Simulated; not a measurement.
# What SrHfO3 (Pm-3m) distorts into

Aim: this structure of SrHfO3 (Pm-3m) is to be tested for unstable modes, and one is followed downhill.

Method: DFT PBEsol, scalar-relativistic, plane waves, PAW; PAW set soft_1.

## Step 1: Set-up

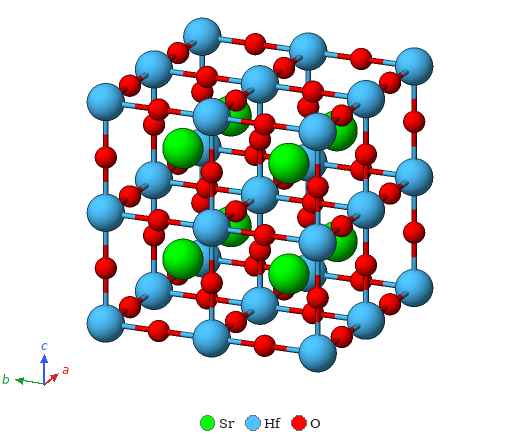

The starting structure, seen from a free direction (strontium green, hafnium blue, oxygen red). 2×2×2 cells are drawn. Some periodic images of atoms are drawn too.

Coordinates:

```cif
data_structure
_symmetry_space_group_name_H-M 'P 1'
_symmetry_Int_Tables_number 1
_cell_length_a 4.1062
_cell_length_b 4.1062
_cell_length_c 4.1062
_cell_angle_alpha 90.000
_cell_angle_beta 90.000
_cell_angle_gamma 90.000
_cell_volume 69.24
loop_
_atom_site_label
_atom_site_type_symbol
_atom_site_fract_x
_atom_site_fract_y
_atom_site_fract_z
_atom_site_occupancy
Sr1 Sr 0.50000 0.50000 0.50000 1
Hf2 Hf 0.00000 0.00000 0.00000 1
O3 O 0.50000 0.00000 0.00000 1
O4 O 0.00000 0.50000 0.00000 1
O5 O 0.00000 0.00000 0.50000 1
```

## Step 2: Phonons on a q mesh

The cell comes from relaxations at this level that are not shown. Stability and thermal properties need the whole zone. Linear response on a 4×4×4 q mesh gives force constants as far as a supercell of that size would, and the tensors from the zone-centre run are typed in so that the long-range dipole term is interpolated apart.

input.yaml reads:

```yaml
crystal:
  lattice:
    - [4.1062438811, 0.0, 0.0]
    - [0.0, 4.1062438811, 0.0]
    - [0.0, 0.0, 4.1062438811]
  atoms:
    - { symbol: Sr, position: [0.5, 0.5, 0.5] }
    - { symbol: Hf, position: [0.0, 0.0, 0.0] }
    - { symbol: O, position: [0.5, 0.0, 0.0] }
    - { symbol: O, position: [0.0, 0.5, 0.0] }
    - { symbol: O, position: [0.0, 0.0, 0.5] }
kpoints:
  mp_grid: { grid: [8, 8, 8] }
hamiltonian:
  xc: pbesol
  pseudopotentials: { kind: paw, paw: { folder: soft_1 }, xc_functional: pbe }
scf:
  occupations: { method: fixed }
output:
  eigenvalues: true
phonons:
  method: dfpt
  qmesh: [4, 4, 4]
  temperatures: { t_max: 1000, t_step: 50 }
  qpath:
    path:
      - [[0.0, 0.0, 0.0], [0.0, 0.5, 0.0], [0.5, 0.5, 0.0], [0.0, 0.0, 0.0], [0.5, 0.5, 0.5], [0.0, 0.5, 0.0]]
      - [[0.5, 0.5, 0.5], [0.5, 0.5, 0.0]]
    npoints: 10
  non_analytic_term:
    high_frequency_dielectric_tensor: [[4.4716, 0.0, 0.0], [0.0, 4.4716, 0.0], [0.0, 0.0, 4.4716]]
    born_effective_charges:
      - { species: Sr, tensor: [[2.5895, 0.0, 0.0], [0.0, 2.5895, 0.0], [0.0, 0.0, 2.5895]] }
      - { species: Hf, tensor: [[5.7673, 0.0, 0.0], [0.0, 5.7673, 0.0], [0.0, 0.0, 5.7673]] }
      - { species: O, tensor: [[-4.6434, 0.0, 0.0], [0.0, -1.8567, 0.0], [0.0, 0.0, -1.8567]] }
      - { species: O, tensor: [[-1.8567, 0.0, 0.0], [0.0, -4.6434, 0.0], [0.0, 0.0, -1.8567]] }
      - { species: O, tensor: [[-1.8567, 0.0, 0.0], [0.0, -1.8567, 0.0], [0.0, 0.0, -4.6434]] }
    source: "zone-centre run at this cell"
```

Command:

```console
> dft run input.yaml --threads 4 --pin off --max-ram 10240MiB --backend cpu --events-out ev --progress --plain --runs-dir out
```

Numbers of over 12 decimals in the logs are rounded to 6 here.

Output:

```text
Engine: dft, aarch64-unknown-linux-gnu
Pseudopotentials: kind: paw
Pseudopotential: Sr, paw, valence charge 10, recommended cutoff 420 eV (normal), soft_1/Sr.paw
Pseudopotential: Hf, paw, valence charge 26, recommended cutoff 420 eV (normal), soft_1/Hf.paw
Pseudopotential: O, paw, valence charge 6, recommended cutoff 420 eV (normal), soft_1/O.paw
Functional definition: PBEsol
  exchange = pbesol_x
  correlation = pbesol_c
Crystal: 5 atoms, lattice volume = 69.236 Å³
Basis set: ecut = 420 eV, 1357 PW (Γ), exchange–correlation on 60×60×60 points (8 copies of the dense FFT grid, shifted against one another)
Bands: 33, of which v1, the nominal top of the filled ones, is band 27 counted from 1 (26 counted from 0)
Symmetry: 48 space group operations
k-points: 35 of 512
Non-local potential: Sr, projectors of the file, l = 0: 3, l = 1: 2, l = 2: 2
Non-local potential: Hf, projectors of the file, l = 0: 3, l = 1: 2, l = 2: 2, l = 3: 3
Non-local potential: O, projectors of the file, l = 0: 2, l = 1: 2, l = 2: 1
PAW form: soft (Blöchl's): semilocal exchange-correlation on the pseudo side does not see the compensation charge
PAW frozen core: Sr, regenerated for the run's functional, and the local potential with it (the file was generated under x = pbe(κ = 0.804, μ = 0.219515), c = pbe(β = 0.066725))
PAW frozen core: Hf, regenerated for the run's functional, and the local potential with it (the file was generated under x = pbe(κ = 0.804, μ = 0.219515), c = pbe(β = 0.066725))
PAW frozen core: O, regenerated for the run's functional, and the local potential with it (the file was generated under x = pbe(κ = 0.804, μ = 0.219515), c = pbe(β = 0.066725))
PAW one-centre angular grid: Sr, 110 points (default); XC on 64 Gauss nodes
PAW one-centre angular grid: Hf, 590 points (default); XC on 64 Gauss nodes
PAW one-centre angular grid: O, 110 points (default); XC on 64 Gauss nodes
Initial density: superposition of atomic densities (chi_scale 0.1, normalization cell, long waves kept (reshape's long-wave potential 0.00 eV rms))
Initial wavefunctions: pseudopotential atomic-orbital guess
Functional: x = pbesol(κ = 0.804, μ = 0.123457), c = pbesol(β = 0.046)
SCF iter   1: F=—  HF=-20784.020179 eV  |F-HF|=—  |Δ(HF+E_count)|=         —  Δρ=9.19e-2  dr2=4.77e0  ethr=3.10e-3  ⟨swp⟩=5.1  Hψ=4339  notcnv=0  defer=110
preconditioner: auto → Resta (q_TF=auto, 2.618 Å⁻¹)  ε∞=4.7  [insulator: Δε(μ)=2.194 eV  Ē_g=15.450 eV  n_scr=18 (ndim 8)  ℏωp=29.6 eV  f_vac=0.000  ε∞_Penn≈4.7]
SCF iter   2: F=—  HF=-20782.960507 eV  |F-HF|=—  |Δ(HF+E_count)|=    1.06e0  Δρ=3.39e-2  dr2=6.99e-1  ethr=3.10e-3  ⟨swp⟩=2.8  Hψ=2575  notcnv=0  defer=105
SCF iter   3: F=—  HF=-20782.799260 eV  |F-HF|=—  |Δ(HF+E_count)|=   1.61e-1  Δρ=1.88e-2  dr2=2.10e-1  ethr=1.29e-3  ⟨swp⟩=2.0  Hψ=1778  notcnv=0  defer=120
SCF iter   4: F=—  HF=-20782.772916 eV  |F-HF|=—  |Δ(HF+E_count)|=   2.63e-2  Δρ=6.10e-3  dr2=1.35e-2  ethr=3.88e-4  ⟨swp⟩=3.0  Hψ=2195  notcnv=0  defer=127
SCF iter   5: F=—  HF=-20782.779760 eV  |F-HF|=—  |Δ(HF+E_count)|=   6.84e-3  Δρ=2.40e-3  dr2=3.39e-3  ethr=2.51e-5  ⟨swp⟩=2.0  Hψ=1945  notcnv=0  defer=134
SCF iter   6: F=—  HF=-20782.780317 eV  |F-HF|=—  |Δ(HF+E_count)|=   5.57e-4  Δρ=4.06e-4  dr2=1.16e-4  ethr=6.28e-6  ⟨swp⟩=2.2  Hψ=2126  notcnv=0  defer=134
SCF iter   7: F=—  HF=-20782.780477 eV  |F-HF|=—  |Δ(HF+E_count)|=   1.61e-4  Δρ=1.58e-4  dr2=1.88e-5  ethr=2.14e-7  ⟨swp⟩=2.0  Hψ=2046  notcnv=0  defer=120
SCF iter   8: F=—  HF=-20782.780501 eV  |F-HF|=—  |Δ(HF+E_count)|=   2.41e-5  Δρ=5.14e-5  dr2=2.14e-6  ethr=3.48e-8  ⟨swp⟩=2.0  Hψ=1972  notcnv=0  defer=87
SCF iter   9: F=—  HF=-20782.780495 eV  |F-HF|=—  |Δ(HF+E_count)|=   6.04e-6  Δρ=1.07e-5  dr2=1.04e-7  ethr=3.95e-9  ⟨swp⟩=2.3  Hψ=1901  notcnv=0  defer=75
SCF iter  10: F=—  HF=-20782.780495 eV  |F-HF|=—  |Δ(HF+E_count)|=   3.98e-9  Δρ=1.62e-6  dr2=1.32e-9  ethr=1.93e-10  ⟨swp⟩=2.2  Hψ=1886  notcnv=0  defer=75
SCF iter  11: F=—  HF=-20782.780495 eV  |F-HF|=—  |Δ(HF+E_count)|=  6.08e-10  Δρ=3.17e-7  dr2=5.14e-11  ethr=2.44e-12  ⟨swp⟩=2.3  Hψ=2031  notcnv=0  defer=75
SCF iter  12: F=—  HF=-20782.780495 eV  |F-HF|=—  |Δ(HF+E_count)|=  1.09e-11  Δρ=1.51e-7  dr2=1.07e-11  ethr=1.00e-12  ⟨swp⟩=15.7  Hψ=8139  notcnv=0
SCF iter  13: F=-20782.780495 eV  HF=-20782.780495 eV  |F-HF|=7.28e-12  |Δ(HF+E_count)|=  7.28e-12  Δρ=1.79e-8  dr2=1.23e-13  ethr=1.00e-12  ⟨swp⟩=6.0  Hψ=5133  notcnv=0
SCF 1 converged in 13 iterations: F = -20782.780495 eV  dr2 = 1.23e-13
  greatest PAW one-centre occupation: 0.999 electrons in one spin orbital (limit 2), on the Hf atom at site 1 (counted from 0), in its partial waves of l = 0
NSCF: frozen V_eff on 35 k-points
NSCF: frozen V_eff on 125 k-points
DFPT response loops at q = (0, 0, 0) (fractional): preconditioner auto → none (the input reference at scf.mixing.eps_inf says where Resta's filter doesn't serve); β = 0.50; Broyden in place of MSR1
NSCF: frozen V_eff on 400 k-points
DFPT response loops at q = (0, 0, 0.25) (fractional): preconditioner auto → Resta (q_TF=auto, 2.618 Å⁻¹)  ε∞=4.0 (no band partly filled); β = 1.00, the filter's whole step (`scf.mixing.beta` (0.50) is not read by the response loops at its default; to damp them type it under 1.00, their step now; it binds the ground state too); Broyden in place of MSR1
NSCF: frozen V_eff on 250 k-points
DFPT response loops at q = (0, 0, -0.5) (fractional): mixed as the last ones told, above
NSCF: frozen V_eff on 640 k-points
DFPT response loops at q = (0, 0.25, 0.25) (fractional): mixed as the last ones told, above
NSCF: frozen V_eff on 400 k-points
DFPT response loops at q = (0, 0.25, -0.5) (fractional): mixed as the last ones told, above
NSCF: frozen V_eff on 250 k-points
DFPT response loops at q = (0, -0.5, -0.5) (fractional): mixed as the last ones told, above
NSCF: frozen V_eff on 1024 k-points
DFPT response loops at q = (0.25, 0.25, 0.25) (fractional): preconditioner auto → none (the input reference at scf.mixing.eps_inf says where Resta's filter doesn't serve); β = 0.50; Broyden in place of MSR1
NSCF: frozen V_eff on 640 k-points
DFPT response loops at q = (0.25, 0.25, -0.5) (fractional): preconditioner auto → Resta (q_TF=auto, 2.618 Å⁻¹)  ε∞=4.0 (no band partly filled); β = 1.00, the filter's whole step (`scf.mixing.beta` (0.50) is not read by the response loops at its default; to damp them type it under 1.00, their step now; it binds the ground state too); Broyden in place of MSR1
NSCF: frozen V_eff on 400 k-points
DFPT response loops at q = (0.25, -0.5, -0.5) (fractional): mixed as the last ones told, above
NSCF: frozen V_eff on 250 k-points
DFPT response loops at q = (-0.5, -0.5, -0.5) (fractional): preconditioner auto → none (the input reference at scf.mixing.eps_inf says where Resta's filter doesn't serve); β = 0.50; Broyden in place of MSR1
SCF converged after 13 iterations
Free energy (F): -20782.780495 eV
Harris-Foulkes:  -20782.780495 eV  (|F-HF|=7.28e-12)
Internal energy: -20782.780495 eV  (E = F + TS)
E sigma→0 (E₀):  -20782.780495 eV
Fermi energy:    10.345416 eV
--- Per-component energies (eV) ---
  E_band       = -152.080130
  E_kinetic    = 1145.115203
  E_local      = -9516.679197  (includes V_loc(G=0)·N_el)
  E_nonlocal   = 464.288178
  E_hartree    = 4341.737270
  E_xc         = -651.962753
  E_vxc        = -684.174891  (∫ρ·V_xc dr)
  E_paw        = -10692.054576  (= ΣΔE_a)
  E_vpaw       = -244.106274  (= ΣTr[D̂ρ^β])
  E_aug_tail   = 0.002306  (compensation charges beyond the density's cutoff)
  E_ewald      = -5874.718195
  E_core_change = 1.491268  (= ΣΔE_core)
  E_smearing   = -0.000000  (= −TS)
  E_closure    = 0.000000  (closes the sum)
  Σ components = -20782.780495   (vs F -20782.780495, Δ=0.00e0)
--- Band table (eV; the first three rows and the last of 35) ---
  k-point 0: bands = [... 23 lower, 9.3645, 10.1693, 10.1693, 10.1693, 14.0693, 14.0693, 14.0693, 14.9104, ... 2 higher]
  k-point 1: bands = [... 23 lower, 9.2511, 9.6540, 10.1144, 10.1144, 14.1375, 14.4587, 14.4587, 15.2575, ... 2 higher]
  k-point 2: bands = [... 23 lower, 8.8342, 9.0011, 10.0330, 10.0330, 14.3202, 15.3863, 15.3863, 15.9450, ... 2 higher]
  k-point 34: bands = [... 23 lower, 6.8131, 10.3454, 10.3454, 10.3454, 16.5501, 16.5501, 16.5501, 18.6052, ... 2 higher]
--- Phonons (Γ-DFPT): 4 representative perturbations + reference (Σ response iterations 12) ---
  ASR residual: 2.061e-5 → 0.000e0 eV/Å²; symmetrization residual: 3.334e-6 eV/Å²
  ASR residual per site (eV/Å²): 8.54e-6 1.97e-5 2.06e-5 2.06e-5 2.06e-5
  Γ frequencies (cm⁻¹): -58.73 -58.73 -58.73 0.00 0.00 0.00 120.14 120.14 120.14 179.47 179.47 179.47 587.72 587.72 587.72
--- Phonons (arbitrary-q DFPT): 10 irreducible q on the 4×4×4 mesh ---
  q = [0.0000, 0.0000, 0.0000] (star 1, of the zone-centre solve; hermiticity 3.67e-7, symmetrization 4.55e-12): -58.73 -58.73 -58.73 -0.00 0.00 0.00 120.14 120.14 120.14 179.47 179.47 179.47 587.72 587.72 587.72
  q = [0.0000, 0.0000, 0.2500] (star 6, 9 solved perturbations in 1560 linear systems a pass and spin channel, the states on 200 of 512 k-point pairs; hermiticity 1.58e-7, symmetrization 5.62e-13): -14.18 -14.18 51.58 51.58 114.11 144.65 149.15 153.06 153.06 201.87 201.87 360.90 583.86 583.86 777.68
  q = [0.0000, 0.0000, -0.5000] (star 3, 9 solved perturbations in 975 linear systems a pass and spin channel, the states on 125 of 512 k-point pairs; hermiticity 1.10e-7, symmetrization 3.57e-12): 46.19 46.19 64.77 64.77 144.50 156.88 156.88 170.92 176.89 240.46 240.46 372.11 579.66 579.66 798.27
  q = [0.0000, 0.2500, 0.2500] (star 12, 9 solved perturbations in 2460 linear systems a pass and spin channel, the states on 320 of 512 k-point pairs; hermiticity 1.59e-7, symmetrization 1.28e-13): -60.96 38.95 39.03 84.85 88.76 130.31 140.61 194.48 205.49 239.97 250.83 370.40 580.06 624.35 798.78
  q = [0.0000, 0.2500, -0.5000] (star 12, 15 solved perturbations on 200 of 512 k-point pairs; hermiticity 9.08e-8, symmetrization 2.97e-14): -85.79 43.06 55.94 61.66 96.89 134.42 171.41 200.84 241.10 259.01 286.45 379.30 575.91 631.10 818.40
  q = [0.0000, -0.5000, -0.5000] (star 3, 9 solved perturbations in 975 linear systems a pass and spin channel, the states on 125 of 512 k-point pairs; hermiticity 1.24e-7, symmetrization 2.23e-13): -163.58 -19.39 -19.39 63.98 104.61 166.96 166.96 241.82 241.82 301.89 301.89 386.79 571.82 649.82 838.46
  q = [0.2500, 0.2500, 0.2500] (star 8, 4 solved perturbations in 1376 linear systems a pass and spin channel, the states on 512 of 512 k-point pairs; hermiticity 7.02e-8, symmetrization 1.57e-12): -70.54 -39.11 -39.11 66.38 66.38 76.75 178.98 192.05 192.05 299.07 299.07 370.85 620.24 620.24 817.43
  q = [0.2500, 0.2500, -0.5000] (star 12, 9 solved perturbations in 2460 linear systems a pass and spin channel, the states on 320 of 512 k-point pairs; hermiticity 1.10e-7, symmetrization 5.81e-13): -108.29 -67.72 -17.56 57.98 59.79 80.59 182.17 186.06 238.74 314.86 327.49 375.25 616.06 632.69 835.22
  q = [0.2500, -0.5000, -0.5000] (star 6, 9 solved perturbations in 1560 linear systems a pass and spin channel, the states on 200 of 512 k-point pairs; hermiticity 1.38e-7, symmetrization 2.68e-13): -169.75 -93.24 -93.24 67.44 67.80 67.80 177.61 236.13 236.13 342.54 342.54 376.41 618.57 645.18 852.04
  q = [-0.5000, -0.5000, -0.5000] (star 1, 4 solved perturbations in 350 linear systems a pass and spin channel, the states on 125 of 512 k-point pairs; hermiticity 1.31e-7, symmetrization 4.01e-12): -175.84 -175.84 -175.84 68.29 68.29 68.29 230.33 230.33 230.33 365.51 365.51 365.51 640.48 640.48 866.08
  sum rule: each row above includes the acoustic sum rule's correction from the zone centre's row sums; it moved no ω² by more than (0.59 cm⁻¹)²
  mesh force constants: q→R imaginary residual 1.28e-18; ASR residual 2.061e-5 → 0.000e0 eV/Å²; symmetrization residual 3.908e-14 eV/Å²
  interpolated dispersion: 63 rows × 15 modes
  density of states and harmonic sums: on the 16×16×16 q-mesh, interpolated from the force constants of a 4×4×4 supercell (with the dipole–dipole term of supplied tensors)
  largest difference from the sums on the solved wave vectors: F 1.00e-1 eV, S 1.35e-4 and C_V 3.45e-5 eV/K
  zero-point energy: 0.239812 eV/cell   skipped modes (ω ≤ 0): 292, of them read as no rigid motion or as one in doubt: 289 (1.660e0 modes/cell left out, lowest -175.84 cm⁻¹)   left out of the sums: 1.11e-1 of the cell's modes: C_V's classical limit lies that fraction below 3 k_B per atom; for a crystal, a wire or a layer, F and S can be off by more, and a phonons.interpolated_qmesh denser along its periods is the remedy for the sampling
```

Elapsed: 17 min, on 4 threads of Arm Neoverse V1, shared host; peak memory 2.8 GiB; 67 min of CPU time.

The column dr2 measures how far the density is from self-consistency, as an energy; F and HF (Harris–Foulkes) agree once it is small.

Numbers from this step:

```yaml
gap_on_the_k_mesh: 3.724 eV
volume_per_atom: 13.85 Å³
sum_rule_residual_before_enforcement: 2.06e-5 eV/Å²
lowest_frequency_on_the_path: -175.8 cm⁻¹
point_group: m-3m
highest_frequency_on_the_path_or_at_a_solved_wavevector: 866.1 cm⁻¹
highest_optical_mode_at_the_zone_centre_no_lo_to_term: 587.7 cm⁻¹
lowest_optical_zone_centre_mode: -58.73 cm⁻¹
lowest_mode_on_the_q_mesh_acoustic_modes_at_gamma_apart: -175.8 cm⁻¹
```

Frequencies (cm⁻¹) solved at each irreducible wavevector; negative means imaginary. Frequencies by wavevector, by row:

| q in reciprocal lattice units | star | mode 1 | mode 2 | mode 3 | mode 4 | mode 13 | mode 14 | mode 15 |
| --- | --- | --- | --- | --- | --- | --- | --- | --- |
| 0 0 0 | 1 | -58.7 | -58.7 | -58.7 | 0 | 587.7 | 587.7 | 587.7 |
| 0 0 0.25 | 6 | -14.2 | -14.2 | 51.6 | 51.6 | 583.9 | 583.9 | 777.7 |
| 0 0 -0.5 | 3 | 46.2 | 46.2 | 64.8 | 64.8 | 579.7 | 579.7 | 798.3 |
| 0 0.25 0.25 | 12 | -61 | 39 | 39 | 84.8 | 580.1 | 624.4 | 798.8 |
| 0 0.25 -0.5 | 12 | -85.8 | 43.1 | 55.9 | 61.7 | 575.9 | 631.1 | 818.4 |
| 0 -0.5 -0.5 | 3 | -163.6 | -19.4 | -19.4 | 64 | 571.8 | 649.8 | 838.5 |
| 0.25 0.25 0.25 | 8 | -70.5 | -39.1 | -39.1 | 66.4 | 620.2 | 620.2 | 817.4 |
| 0.25 0.25 -0.5 | 12 | -108.3 | -67.7 | -17.6 | 58 | 616.1 | 632.7 | 835.2 |
| 0.25 -0.5 -0.5 | 6 | -169.8 | -93.2 | -93.2 | 67.4 | 618.6 | 645.2 | 852 |
| -0.5 -0.5 -0.5 | 1 | -175.8 | -175.8 | -175.8 | 68.3 | 640.5 | 640.5 | 866.1 |

Interpolated from a 4×4×4 q mesh, with the LO-TO term (at Γ the limit along the path; where Γ stands inside the path, tables give the limit on arrival). Phonon branches along the path, in cm⁻¹:

| point | branch 1 | branch 2 | branch 3 | branch 4 | branch 12 | branch 13 | branch 14 | branch 15 |
| --- | --- | --- | --- | --- | --- | --- | --- | --- |
| Γ | -59 | -59 | 0 | 0 | 348 | 588 | 588 | 752 |
| X | 46 | 46 | 65 | 65 | 372 | 580 | 580 | 798 |
| M | -164 | -19 | -19 | 64 | 387 | 572 | 650 | 838 |
| Γ | -59 | -59 | 0 | 0 | 348 | 588 | 588 | 752 |
| R | -176 | -176 | -176 | 68 | 366 | 640 | 640 | 866 |
| X | 46 | 46 | 65 | 65 | 372 | 580 | 580 | 798 |
| jump to R | -176 | -176 | -176 | 68 | 366 | 640 | 640 | 866 |
| M | -164 | -19 | -19 | 64 | 387 | 572 | 650 | 838 |

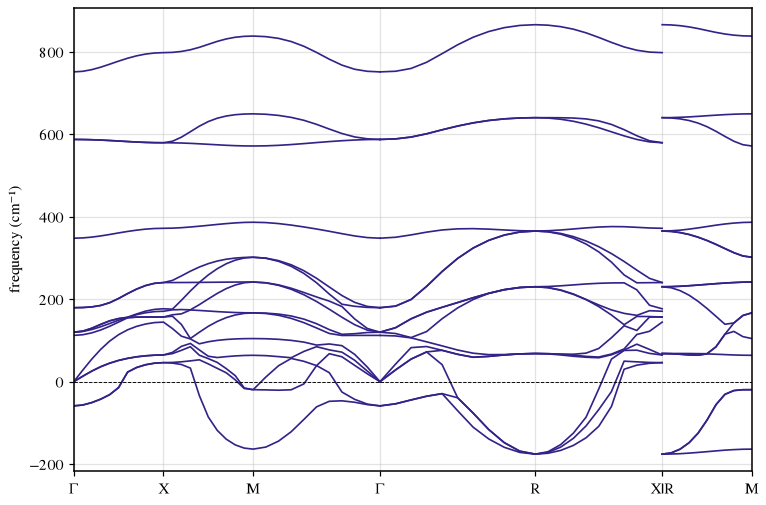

Phonon branches along the path.

Symmetry leaves 10 wavevectors to solve. The lowest mode among them, the acoustic zeros apart, lies at q = (-0.5, -0.5, -0.5) and is imaginary, 175.8i cm⁻¹, so the energy falls along it.

## Step 3: The mode frozen in, largest atomic shift 0 Å

The mode followed lies at q = (-0.5, -0.5, -0.5) with frequency 175.8i cm⁻¹ and is 3-fold degenerate, the softest among the wavevectors solved. At small amplitude the distorted cell has space group no. 74 by a symmetry search on the positions. The undistorted cell that holds it gives the zero of energy on the same k mesh.

System of this step: SrHfO3. Symmetry: Pm-3m, No. 221, cubic system. Conventional cell: a = 4.106 Å, b = 4.106 Å, c = 4.106 Å, α = 90.00°, β = 90.00°, γ = 90.00°. Nearest to Sr lie 12 O at 2.90 Å. Hf has 6 O at 2.05 Å nearest. Nearest to O lie 2 Hf at 2.05 Å and 4 Sr at 2.90 Å. Farther neighbours and most contacts between anions are not listed.

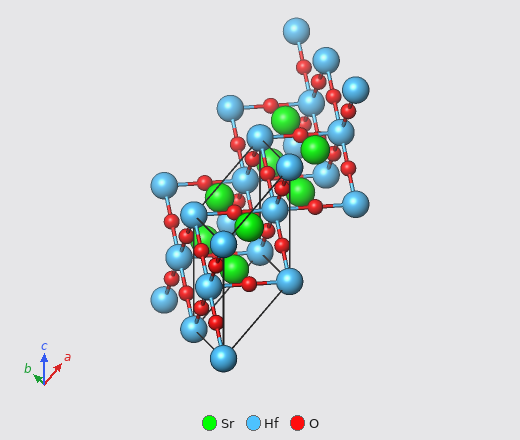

The cell of this step (strontium green, hafnium blue, oxygen red). 2×2×1 cells are drawn. Some periodic images of atoms are drawn too.

input.yaml reads:

```yaml
crystal:
  lattice:
    - [4.1062438811, 4.1062438811, 0.0]
    - [4.1062438811, 0.0, 4.1062438811]
    - [4.1062438811, 0.0, -4.1062438811]
  atoms:
    - { symbol: Sr, position: [0.5, 0.25, 0.75] }
    - { symbol: Sr, position: [0.5, 0.75, 0.25] }
    - { symbol: Hf, position: [0.0, 0.0, 1.0] }
    - { symbol: Hf, position: [0.0, 0.5, 0.5] }
    - { symbol: O, position: [0.0, 0.75, 0.75] }
    - { symbol: O, position: [0.0, 0.25, 0.25] }
    - { symbol: O, position: [0.5, 0.25, 0.25] }
    - { symbol: O, position: [0.5, 0.75, 0.75] }
    - { symbol: O, position: [0.0, 0.25, 0.75] }
    - { symbol: O, position: [0.0, 0.75, 0.25] }
kpoints:
  mp_grid: { grid: [6, 6, 6] }
hamiltonian:
  xc: pbesol
  pseudopotentials: { kind: paw, paw: { folder: soft_1 }, xc_functional: pbe }
scf:
  occupations: { method: gaussian, width: 0.02 }
output:
  forces: true
  stress: true
  eigenvalues: true
```

Output:

```text
[...]
Crystal: 10 atoms, lattice volume = 138.473 Å³
Basis set: ecut = 420 eV, 2733 PW (Γ), exchange–correlation on 80×80×80 points (8 copies of the dense FFT grid, shifted against one another)
Bands: 65, of which v1, the nominal top of the filled ones, is band 54 counted from 1 (53 counted from 0)
Symmetry: 96 space group operations
[...]
k-points: 16 of 216
[...]
k-point 0: bands = [... 50 lower, 10.1693, 10.3454, 10.3454, 10.3454, 14.0693, 14.0693, 14.0693, 14.9104, ... 5 higher]
  k-point 1: bands = [... 50 lower, 9.9446, 10.1780, 10.1780, 10.2723, 14.4152, 14.4311, 14.4311, 15.3652, ... 5 higher]
  k-point 2: bands = [... 50 lower, 9.5899, 9.8228, 9.8228, 10.0785, 15.1462, 15.1462, 15.3162, 16.2651, ... 5 higher]
  k-point 15: bands = [... 50 lower, 9.4236, 9.5670, 9.7885, 10.0778, 15.2344, 16.3560, 16.7060, 16.8814, ... 5 higher]
[key lines of the parts left out:]
SCF converged after 10 iterations
Free energy (F): -41565.561186 eV
Fermi energy:    12.207360 eV
P = ⅓ Tr σ = -0.0005 GPa (-0.005 kbar)
```

It took 3.2 s on 4 threads; peak memory 0.56 GiB.

This step gave:

```yaml
pressure: -5.16e-4 GPa
energy_from_the_undistorted_cell: 0 meV/atom
```

At this level the gap is 3.72 eV on the k-mesh of the self-consistent run, which can miss the band edges.

(Part 1 of 3 ends here.)

[Logs are printed without paths, hosts, clocks, repeated set-up lines and the standing remarks that a program may print on its own settings, such as how far it seeks lower states.]

[Hosts, paths, dates, database ids (printed as entryN), source tags and the programs' standing remarks are cut or masked in the printed files.]
